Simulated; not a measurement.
**Two runs on HgH**

System: HgH (P6₃/mmc, 4 atoms in the cell).
Method of the first run: DFT r2SCAN, scalar-relativistic, plane waves, PAW, no spin polarisation.

The structure derives from a Materials Project entry. Text and figures count atoms from 1; the logs count them from 0 in places.

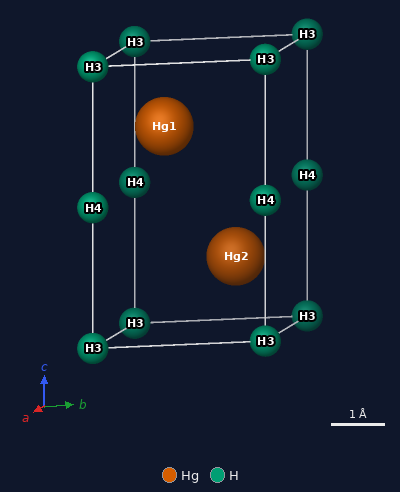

The input geometry (ball-and-stick view of the cell of the calculation, seen slightly off an axis; atoms are numbered from 1 in the order of the input).

Input file, the first run:
```yaml
crystal:
  lattice:
    - [3.453615363, 0.0, 0.0]
    - [-1.7268076815, 2.9909186393, 0.0]
    - [0.0, 0.0, 5.4626519673]
  atoms:
    - { symbol: Hg, position: [0.6666666667, 0.3333333333, 0.75] }
    - { symbol: Hg, position: [0.3333333333, 0.6666666667, 0.25] }
    - { symbol: H, position: [0.0, 0.0, 0.0] }
    - { symbol: H, position: [0.0, 0.0, 0.5] }
basis:
  ecutwfc: 500
kpoints:
  mp_grid: { grid: [6, 6, 4] }
hamiltonian:
  xc: r2scan
scf:
  occupations: { method: gaussian, width: 0.1 }
output:
  forces: true
  stress: true
  eigenvalues: true
```

Command:
```bash
dft run input.yaml --threads 2 --pin off --max-ram 5120MiB --backend cpu --events-out ev --progress --plain --runs-dir out
```

Hardware: 2 threads of Arm Neoverse V2, 24 GiB of memory available, shared host.

Output, shortened to warnings, some set-up lines, iterations and results (the first run):
```
Basis set: ecut = 500 eV, 1423 PW (Γ), exchange–correlation on 108×108×160 points (64 copies of the dense FFT grid, shifted against one another)
Symmetry: 24 space group operations
k-points: 21 of 144
Initial density: superposition of atomic densities (neutral atoms: chi_scale 0, normalization atom), corrected by the library's trained network
[...]
SCF iter   1: F=—  HF=-27684.444278 eV  |F-HF|=—  |Δ(HF+E_count)|=         —  Δρ=8.52e-3  dr2=3.88e-2  dr2_τ=9.12e-3  ethr=1.77e-3  ⟨swp⟩=5.8  Hψ=2140  notcnv=0
SCF iter   2: F=—  HF=-27684.439890 eV  |F-HF|=—  |Δ(HF+E_count)|=   4.39e-3  Δρ=4.47e-3  dr2=1.02e-2  dr2_τ=8.98e-4  ethr=9.25e-5  ⟨swp⟩=1.5  Hψ=827  notcnv=0
SCF iter   3: F=—  HF=-27684.437958 eV  |F-HF|=—  |Δ(HF+E_count)|=   1.93e-3  Δρ=1.01e-3  dr2=3.90e-4  dr2_τ=2.81e-5  ethr=2.43e-5  ⟨swp⟩=2.2  Hψ=796  notcnv=0
SCF iter   4: F=—  HF=-27684.438118 eV  |F-HF|=—  |Δ(HF+E_count)|=   1.60e-4  Δρ=2.16e-4  dr2=3.38e-5  dr2_τ=1.37e-6  ethr=9.28e-7  ⟨swp⟩=2.1  Hψ=913  notcnv=0
SCF iter   5: F=—  HF=-27684.438147 eV  |F-HF|=—  |Δ(HF+E_count)|=   2.88e-5  Δρ=7.59e-5  dr2=2.10e-6  dr2_τ=1.29e-7  ethr=8.04e-8  ⟨swp⟩=2.0  Hψ=807  notcnv=0
SCF iter   6: F=—  HF=-27684.438148 eV  |F-HF|=—  |Δ(HF+E_count)|=   8.13e-7  Δρ=2.13e-5  dr2=2.71e-7  dr2_τ=8.43e-9  ethr=4.99e-9  ⟨swp⟩=2.0  Hψ=790  notcnv=0
SCF iter   7: F=-27684.438148 eV  HF=-27684.438148 eV  |F-HF|=3.92e-9  |Δ(HF+E_count)|=   2.02e-7  Δρ=8.02e-6  dr2=3.63e-8  dr2_τ=2.39e-9  ethr=2.38e-10  ⟨swp⟩=6.7  Hψ=2177  …
SCF 1 converged in 7 iterations: F = -27684.438148 eV  dr2 = 3.63e-8
SCF converged after 7 iterations
Free energy (F): -27684.438148 eV
Harris-Foulkes:  -27684.438148 eV  (|F-HF|=3.92e-9)
Internal energy: -27684.426349 eV  (E = F + TS)
E sigma→0 (E₀):  -27684.432248 eV
Entropy (-TS):   -0.011800 eV (-2.950 meV/atom)
Fermi energy:    12.302321 eV
--- Per-component energies (eV) ---
  E_band       = -891.152074
  E_kinetic    = 1233.200873
  E_local      = -5377.125535  (includes V_loc(G=0)·N_el)
  E_nonlocal   = 151.750833
  E_hartree    = 2293.649395
  E_xc         = -432.861571
  E_vxc        = -602.486891  (∫ρ·V_xc dr)
  E_paw        = -19945.097527  (= ΣΔE_a)
  E_vpaw       = -924.927646  (= ΣTr[D̂ρ^β])
  E_aug_tail   = 0.000025  (compensation charges beyond the density's cutoff)
  E_vtau       = 41.125159  (kinetic-family band-sum trace: ∫τ·v_τ [+ j·A + Jᵃ·Aᵃ] dr)
  E_ewald      = -5607.644986
  E_core_change = -0.297855  (= ΣΔE_core)
  E_smearing   = -0.011800  (= −TS)
  E_closure    = -0.000000  (closes the sum)
  Σ components = -27684.438148   (vs F -27684.438148, Δ=0.00e0)
--- Forces (eV/Å), atoms counted from 1 ---
  atom   1  Hg    -0.00000000    -0.00000000     0.00000000
  atom   2  Hg    -0.00000000     0.00000000     0.00000000
  atom   3  H      0.00000000     0.00000000     0.00000000
  atom   4  H      0.00000000    -0.00000000     0.00000000
  max |Σ_I F_I| component: 5.55e-17 eV/Å
--- Stress (GPa, compression-positive) ---
        0.853459       0.000000       0.000000
        0.000000       0.853459       0.000000
        0.000000       0.000000       0.753444
  P = ⅓ Tr σ = 0.8201 GPa (8.201 kbar)
```

The input of the second run differs as follows (lines with − go, lines with + come):
```diff
-    - [3.453615363, 0.0, 0.0]
-    - [-1.7268076815, 2.9909186393, 0.0]
-    - [0.0, 0.0, 5.4626519673]
+    - [3.5136672171, 0.0, 0.0]
+    - [-1.7568336086, 3.0429250704, 0.0]
+    - [0.0, 0.0, 5.3391285675]
-  mp_grid: { grid: [6, 6, 4] }
+  mp_grid: { grid: [12, 12, 8] }
+  n_extra_bands: 4
```

Predict how the results change.

With the same functional and potentials, the second run lies 11.6 meV per atom lower (other lines of the input change too). The pressure goes from 0.82 to −0.01 GPa. The volume per atom goes from 14.11 to 14.27 Å³. The number of SCF iterations is the same. The irreducible k-points go from 21 to 95. The plane waves at Γ go from 1423 to 1459. On the same kind of shared host the second run took about 3.2 times as long.

Output, shortened to warnings, some set-up lines, iterations and results (the second run):
```
Basis set: ecut = 500 eV, 1459 PW (Γ), exchange–correlation on 108×108×160 points (64 copies of the dense FFT grid, shifted against one another)
Symmetry: 24 space group operations
k-points: 95 of 1152
Initial density: superposition of atomic densities (neutral atoms: chi_scale 0, normalization atom), corrected by the library's trained network
[...]
SCF iter   1: F=—  HF=-27684.490086 eV  |F-HF|=—  |Δ(HF+E_count)|=         —  Δρ=8.56e-3  dr2=3.77e-2  dr2_τ=9.66e-3  ethr=1.77e-3  ⟨swp⟩=5.5  Hψ=9010  notcnv=0
SCF iter   2: F=—  HF=-27684.486054 eV  |F-HF|=—  |Δ(HF+E_count)|=   4.03e-3  Δρ=4.50e-3  dr2=9.87e-3  dr2_τ=9.59e-4  ethr=8.99e-5  ⟨swp⟩=1.9  Hψ=4162  notcnv=0
SCF iter   3: F=—  HF=-27684.484309 eV  |F-HF|=—  |Δ(HF+E_count)|=   1.75e-3  Δρ=1.01e-3  dr2=4.52e-4  dr2_τ=2.10e-5  ethr=2.35e-5  ⟨swp⟩=2.2  Hψ=3555  notcnv=0
SCF iter   4: F=—  HF=-27684.484456 eV  |F-HF|=—  |Δ(HF+E_count)|=   1.48e-4  Δρ=2.18e-4  dr2=3.36e-5  dr2_τ=9.15e-7  ethr=1.08e-6  ⟨swp⟩=2.2  Hψ=4045  notcnv=0
SCF iter   5: F=—  HF=-27684.484480 eV  |F-HF|=—  |Δ(HF+E_count)|=   2.42e-5  Δρ=6.81e-5  dr2=1.76e-6  dr2_τ=1.05e-7  ethr=8.00e-8  ⟨swp⟩=2.1  Hψ=3575  notcnv=0
SCF iter   6: F=—  HF=-27684.484482 eV  |F-HF|=—  |Δ(HF+E_count)|=   1.28e-6  Δρ=1.67e-5  dr2=1.69e-7  dr2_τ=4.78e-9  ethr=4.19e-9  ⟨swp⟩=2.3  Hψ=3307  notcnv=0
SCF iter   7: F=-27684.484482 eV  HF=-27684.484482 eV  |F-HF|=9.25e-9  |Δ(HF+E_count)|=   1.38e-7  Δρ=5.08e-6  dr2=1.38e-8  dr2_τ=4.35e-10  ethr=2.38e-10  ⟨swp⟩=5.2  Hψ=8753  …
SCF 1 converged in 7 iterations: F = -27684.484482 eV  dr2 = 1.38e-8
SCF converged after 7 iterations
Free energy (F): -27684.484482 eV
Harris-Foulkes:  -27684.484482 eV  (|F-HF|=9.25e-9)
Internal energy: -27684.480858 eV  (E = F + TS)
E sigma→0 (E₀):  -27684.482670 eV
Entropy (-TS):   -0.003624 eV (-0.906 meV/atom)
Fermi energy:    11.967674 eV
--- Per-component energies (eV) ---
  E_band       = -899.032352
  E_kinetic    = 1232.736868
  E_local      = -5417.050078  (includes V_loc(G=0)·N_el)
  E_nonlocal   = 151.827979
  E_hartree    = 2309.698323
  E_xc         = -432.640903
  E_vxc        = -602.176162  (∫ρ·V_xc dr)
  E_paw        = -19945.096746  (= ΣΔE_a)
  E_vpaw       = -924.891900  (= ΣTr[D̂ρ^β])
  E_aug_tail   = 0.000080  (compensation charges beyond the density's cutoff)
  E_vtau       = 41.118031  (kinetic-family band-sum trace: ∫τ·v_τ [+ j·A + Jᵃ·Aᵃ] dr)
  E_ewald      = -5583.658526
  E_core_change = -0.297855  (= ΣΔE_core)
  E_smearing   = -0.003624  (= −TS)
  E_closure    = 0.000000  (closes the sum)
  Σ components = -27684.484482   (vs F -27684.484482, Δ=0.00e0)
--- Forces (eV/Å), atoms counted from 1 ---
  atom   1  Hg    -0.00000000     0.00000000     0.00000000
  atom   2  Hg     0.00000000    -0.00000000     0.00000000
  atom   3  H      0.00000000    -0.00000000    -0.00000000
  atom   4  H      0.00000000    -0.00000000     0.00000000
  max |Σ_I F_I| component: 1.85e-17 eV/Å
--- Stress (GPa, compression-positive) ---
       -0.003026       0.000000       0.000000
        0.000000      -0.003026       0.000000
        0.000000       0.000000      -0.012389
  P = ⅓ Tr σ = -0.0061 GPa (-0.061 kbar)
```

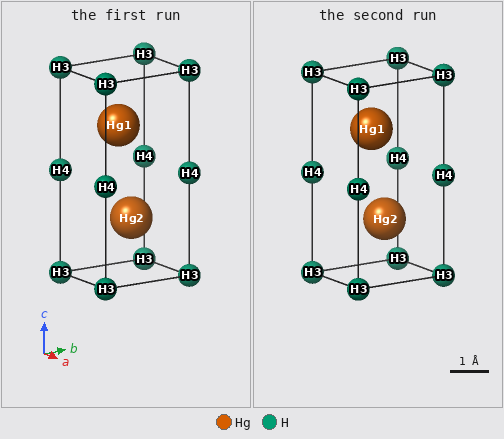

The two input geometries at one scale (ball-and-stick view of the cell of the calculation, seen slightly off an axis). The atoms keep their places relative to the cell (all moves are under 0.005 Å). The volume changes by +1.2 %, with a = b 3.454 → 3.514 Å (+1.7 %), c 5.463 → 5.339 Å (−2.3 %).

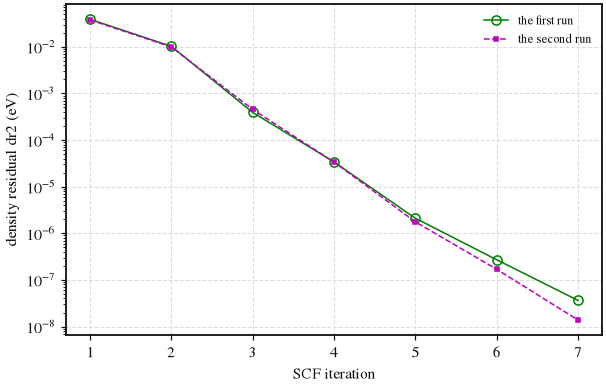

Convergence of the two runs: density residual dr2 against the SCF iteration. The first run takes 7 iterations in all, and the second run takes 7.

The two runs side by side:

| quantity | the first run | the second run |
| --- | --- | --- |
| outcome | converged | converged |
| free energy per atom (eV) | −6921.1095 | −6921.1211 |
| energy per atom, smearing taken to zero (eV) | −6921.1081 | −6921.1207 |
| gap on the mesh (eV) | 0.00 | 0.00 |
| pressure (GPa) | 0.82 | −0.01 |
| volume per atom (Å³) | 14.11 | 14.27 |
| largest force (eV/Å) | 0.000 | 0.000 |
| SCF iterations | 7 | 7 |
| irreducible k-points | 21 | 95 |
| plane waves at Γ | 1423 | 1459 |
| wall time (shared host) | 2.1 s | 6.8 s |

For both runs: Spin–orbit coupling is left out, which matters for Hg.
